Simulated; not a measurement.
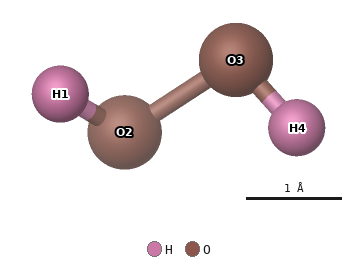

Fig. 1: The structure as given in the input (ball-and-stick view, seen at a tilt; atoms are numbered from 1 in the order of the input). Bond lengths as drawn: H–O 0.97 Å and O–O 1.43 Å.

# H₂O₂: geometry relaxation

H₂O₂, computed with RKS PBE0-D4/def2-TZVP.

Figures and captions count atoms from 1; the log counts them from 0 in places.

### The input
```yaml
crystal:
  periodic: [false, false, false]
  atoms:
    - {symbol: H, position_ang: [1.003110, 0.994765, 0.410777]}
    - {symbol: O, position_ang: [0.480141, 0.760092, -0.370903]}
    - {symbol: O, position_ang: [-0.316976, 1.919873, -0.603309]}
    - {symbol: H, position_ang: [-0.182865, 2.030246, -1.554574]}
basis:
  gaussian: {orbitals: def2-TZVP}
hamiltonian: {xc: pbe0, dispersion: d4}
relax: {f_tol: 0.005, max_steps: 200}
```

Command:
```bash
dft run in.yaml --threads 8 --pin off --events-out ev --progress --plain --max-ram 19148MiB
```

### Output
```
Functional definition: PBE0
  name "PBE0"
  cite "Adamo & Barone, J. Chem. Phys. 110, 6158 (1999) doi:10.1063/1.478522"
  cite "Perdew, Burke & Ernzerhof, Phys. Rev. Lett. 77, 3865 (1996) doi:10.1103/PhysRevLett.77.3865"
  parent pbe
  parameter a = 0.25
  parameter kappa = 0.804
  parameter beta = 0.06672455060314922
  exchange = (1 - a)*pbe_x(kappa = kappa, mu = beta*pi^2/3) + a*exact_x
  correlation = pbe_c(beta = beta)
390 factors; their error is unknown
mean field evaluation 1: about -4119.0568 eV, gradient 3.7e1 eV
mean field evaluation 2: about -4118.2725 eV, gradient 4.3e1 eV
mean field evaluation 4: about -4121.2691 eV, gradient 3.2e-1 eV
mean field evaluation 8: about -4121.2739 eV, gradient 3.6e-1 eV
mean field -4121.27401847 eV, -151.4540266789 hartree, gradient 3.2e-5 eV, S^2 0.000000; 0 other end points of the search recorded, 0 dependent functions left out
the calculation of the forces begins
reference -4121.27403382 eV, -151.4540272428 hartree; 9, 9 occupied and 65, 65 virtual orbitals, 390 factors
relax step   1: F+E_penalty+E_count = -4121.28871142 eV  Δ(F+E_penalty+E_count) = +0.000e0 eV  max|allowed force component| = 3.382e-1 eV/Å  Δτ_max = 0.0000 Å  (23 SCF iters, accepted)
these checks for a lower state are left out or cut short: starts, cluster_reference, orbital_swaps, neighbouring_geometries, increment
390 factors; their error is unknown
mean field evaluation 16: about -4121.2631 eV, gradient 2.8e0 eV
mean field -4121.28867072 eV, -151.4545651390 hartree, gradient 1.6e-5 eV, S^2 0.000000; 0 other end points of the search recorded, 0 dependent functions left out
the calculation of the forces begins
reference -4121.28868611 eV, -151.4545657049 hartree; 9, 9 occupied and 65, 65 virtual orbitals, 390 factors
relax step   2: F+E_penalty+E_count = -4121.30337049 eV  Δ(F+E_penalty+E_count) = -1.466e-2 eV  max|allowed force component| = 1.717e-1 eV/Å  Δτ_max = 0.0389 Å  (28 SCF iters, accepted)
these checks for a lower state are left out or cut short: starts, cluster_reference, orbital_swaps, neighbouring_geometries, increment
390 factors; their error is unknown
mean field -4121.29474823 eV, -151.4547884834 hartree, gradient 2.0e-5 eV, S^2 0.000000; 0 other end points of the search recorded, 0 dependent functions left out
the calculation of the forces begins
reference -4121.29476371 eV, -151.4547890524 hartree; 9, 9 occupied and 65, 65 virtual orbitals, 390 factors
relax step   3: F+E_penalty+E_count = -4121.30946049 eV  Δ(F+E_penalty+E_count) = -6.090e-3 eV  max|allowed force component| = 1.121e-1 eV/Å  Δτ_max = 0.0469 Å  (27 SCF iters, accepted)
these checks for a lower state are left out or cut short: starts, cluster_reference, orbital_swaps, neighbouring_geometries, increment
390 factors; their error is unknown
mean field evaluation 32: about -4121.2939 eV, gradient 3.7e-1 eV
mean field -4121.29407332 eV, -151.4547636810 hartree, gradient 1.7e-5 eV, S^2 0.000000; 0 other end points of the search recorded, 0 dependent functions left out
the calculation of the forces begins
reference -4121.29408871 eV, -151.4547642466 hartree; 9, 9 occupied and 65, 65 virtual orbitals, 390 factors
relax step   4: F+E_penalty+E_count = -4121.30877821 eV  Δ(F+E_penalty+E_count) = +6.823e-4 eV  max|allowed force component| = 2.518e-1 eV/Å  Δτ_max = 0.0124 Å  (27 SCF iters, rejected (line search))
these checks for a lower state are left out or cut short: starts, cluster_reference, orbital_swaps, neighbouring_geometries, increment
390 factors; their error is unknown
mean field -4121.29541624 eV, -151.4548130324 hartree, gradient 1.7e-5 eV, S^2 0.000000; 0 other end points of the search recorded, 0 dependent functions left out
the calculation of the forces begins
reference -4121.29543172 eV, -151.4548136014 hartree; 9, 9 occupied and 65, 65 virtual orbitals, 390 factors
relax step   5: F+E_penalty+E_count = -4121.31012852 eV  Δ(F+E_penalty+E_count) = -6.680e-4 eV  max|allowed force component| = 3.383e-2 eV/Å  Δτ_max = 0.0060 Å  (29 SCF iters, accepted)
these checks for a lower state are left out or cut short: starts, cluster_reference, orbital_swaps, neighbouring_geometries, increment
390 factors; their error is unknown
mean field -4121.29564118 eV, -151.4548212987 hartree, gradient 1.7e-5 eV, S^2 0.000000; 0 other end points of the search recorded, 0 dependent functions left out
the calculation of the forces begins
reference -4121.29565669 eV, -151.4548218690 hartree; 9, 9 occupied and 65, 65 virtual orbitals, 390 factors
relax step   6: F+E_penalty+E_count = -4121.31035793 eV  Δ(F+E_penalty+E_count) = -2.294e-4 eV  max|allowed force component| = 2.470e-2 eV/Å  Δτ_max = 0.0074 Å  (28 SCF iters, accepted)
these checks for a lower state are left out or cut short: starts, cluster_reference, orbital_swaps, neighbouring_geometries, increment
390 factors; their error is unknown
mean field -4121.29567970 eV, -151.4548227144 hartree, gradient 1.7e-5 eV, S^2 0.000000; 0 other end points of the search recorded, 0 dependent functions left out
the calculation of the forces begins
reference -4121.29569522 eV, -151.4548232847 hartree; 9, 9 occupied and 65, 65 virtual orbitals, 390 factors
relax step   7: F+E_penalty+E_count = -4121.31039739 eV  Δ(F+E_penalty+E_count) = -3.945e-5 eV  max|allowed force component| = 2.788e-3 eV/Å  Δτ_max = 0.0035 Å  (29 SCF iters, accepted)
390 factors; their error is unknown
mean field evaluation 64: about -4121.2957 eV, gradient 1.7e-5 eV
```

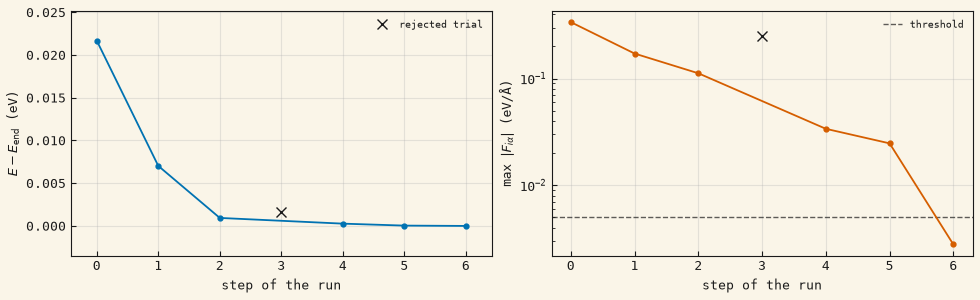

Fig. 2: Progress of the relaxation, step by step (the first geometry is step 0 here and step 1 in the log).

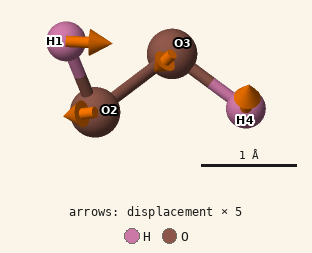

Fig. 3: The starting structure with the displacements as orange arrows, magnified 5 times (ball-and-stick view, seen at a tilt). The two geometries are laid on each other by the best rigid fit. Over 6 geometry steps the energy falls by 0.022 eV. The largest force component goes from 0.34 to 0.0028 eV/Å. The line search rejected the trial step at point 3 (counted from 0) and went back. The largest move after the best rigid fit is that of H1, 0.099 Å. Largest moves by element: H 0.099 Å, O 0.082 Å. Among the contacts that change: H1–O2 0.969 → 0.965 Å. Among the angles that change: H1–O2–O3 103.7° → 101.0°. (Atoms are counted from 1 in the order of the input.)

```
mean field -4121.29567970 eV, -151.4548227144 hartree, gradient 1.7e-5 eV, S^2 0.000000; 1 other end points of the search recorded, 0 dependent functions left out
the calculation of the forces begins
reference -4121.29569522 eV, -151.4548232847 hartree; 9, 9 occupied and 65, 65 virtual orbitals, 390 factors
Total energy: -4121.31041291 eV, -151.4553641498 hartree
Atom 0 at     1.028238     1.057166     0.338292 Å, force    -0.000742    -0.001113    -0.001602 eV/Å
Atom 1 at     0.424417     0.715869    -0.332477 Å, force    -0.000162     0.002788     0.001850 eV/Å
Atom 2 at    -0.362322     1.872994    -0.606061 Å, force     0.001385    -0.001900    -0.002075 eV/Å
Atom 3 at    -0.106923     2.058947    -1.517764 Å, force    -0.000481     0.000225     0.001827 eV/Å
Dipole moment:     0.320859     0.196887    -0.089972 e Å
```

### Trajectory as extended XYZ (Å, eV, eV/Å), 7 frames, from step=1 to step=7
```
4
Properties=species:S:1:pos:R:3:forces:R:3 step=1 energy=-4121.28871
H     1.0031    0.9948    0.4108   -0.2466   0.2816  -0.2436
O     0.4801    0.7601   -0.3709    0.1114  -0.3382   0.0416
O    -0.3170    1.9199   -0.6033    0.0903   0.0439   0.0410
H    -0.1829    2.0302   -1.5546    0.0449   0.0127   0.1611
4
Properties=species:S:1:pos:R:3:forces:R:3 step=2 energy=-4121.30337
H     1.0064    1.0232    0.3843   -0.1131   0.0558  -0.1717
O     0.4608    0.7400   -0.3633    0.1027  -0.1316   0.1630
O    -0.3279    1.9044   -0.5990    0.0129   0.0227  -0.0836
H    -0.1559    2.0375   -1.5401   -0.0025   0.0532   0.0923
4
Properties=species:S:1:pos:R:3:forces:R:3 step=3 energy=-4121.30946
H     1.0194    1.0523    0.3500   -0.0152  -0.0735  -0.0642
O     0.4347    0.7170   -0.3423    0.0197   0.1121   0.0927
O    -0.3502    1.8821   -0.6015    0.0078  -0.0398  -0.1028
H    -0.1205    2.0536   -1.5241   -0.0122   0.0012   0.0743
4
Properties=species:S:1:pos:R:3:forces:R:3 step=4 energy=-4121.30878 accepted=F
H     1.0223    1.0556    0.3392    0.1850   0.0882   0.1991
O     0.4298    0.7173   -0.3351   -0.2062  -0.0466  -0.1961
O    -0.3575    1.8772   -0.6059   -0.0456  -0.0984   0.2488
H    -0.1111    2.0549   -1.5162    0.0667   0.0567  -0.2518
4
Properties=species:S:1:pos:R:3:forces:R:3 step=5 energy=-4121.31013
H     1.0229    1.0525    0.3463    0.0140  -0.0046  -0.0033
O     0.4316    0.7180   -0.3384   -0.0261   0.0313   0.0051
O    -0.3549    1.8792   -0.6039    0.0052  -0.0338  -0.0045
H    -0.1162    2.0553   -1.5220    0.0068   0.0072   0.0027
4
Properties=species:S:1:pos:R:3:forces:R:3 step=6 energy=-4121.31036
H     1.0272    1.0552    0.3410   -0.0017   0.0077  -0.0047
O     0.4262    0.7173   -0.3339    0.0102  -0.0247   0.0019
O    -0.3601    1.8742   -0.6058   -0.0145   0.0189   0.0000
H    -0.1099    2.0582   -1.5193    0.0061  -0.0019   0.0029
4
Properties=species:S:1:pos:R:3:forces:R:3 step=7 energy=-4121.31040
H     1.0282    1.0572    0.3383   -0.0007  -0.0011  -0.0016
O     0.4244    0.7159   -0.3325   -0.0002   0.0028   0.0019
O    -0.3623    1.8730   -0.6061    0.0014  -0.0019  -0.0021
H    -0.1069    2.0589   -1.5178   -0.0005   0.0002   0.0018
```

### Results in brief

```csv
quantity,value
outcome,converged
total energy,−4121.3104 eV
mean-field energy,−4121.2957 eV
dispersion energy,−0.0147 eV
SCF solution under orbital rotations,stable
largest force (length of the vector) at the end,0.003 eV/Å
dipole moment,1.86 D
hardware,"8 threads of Intel Xeon, 31 GiB of memory available, shared host"
wall time,1.1 s (CPU time 5.5 s)
peak memory,0.5 GiB
```
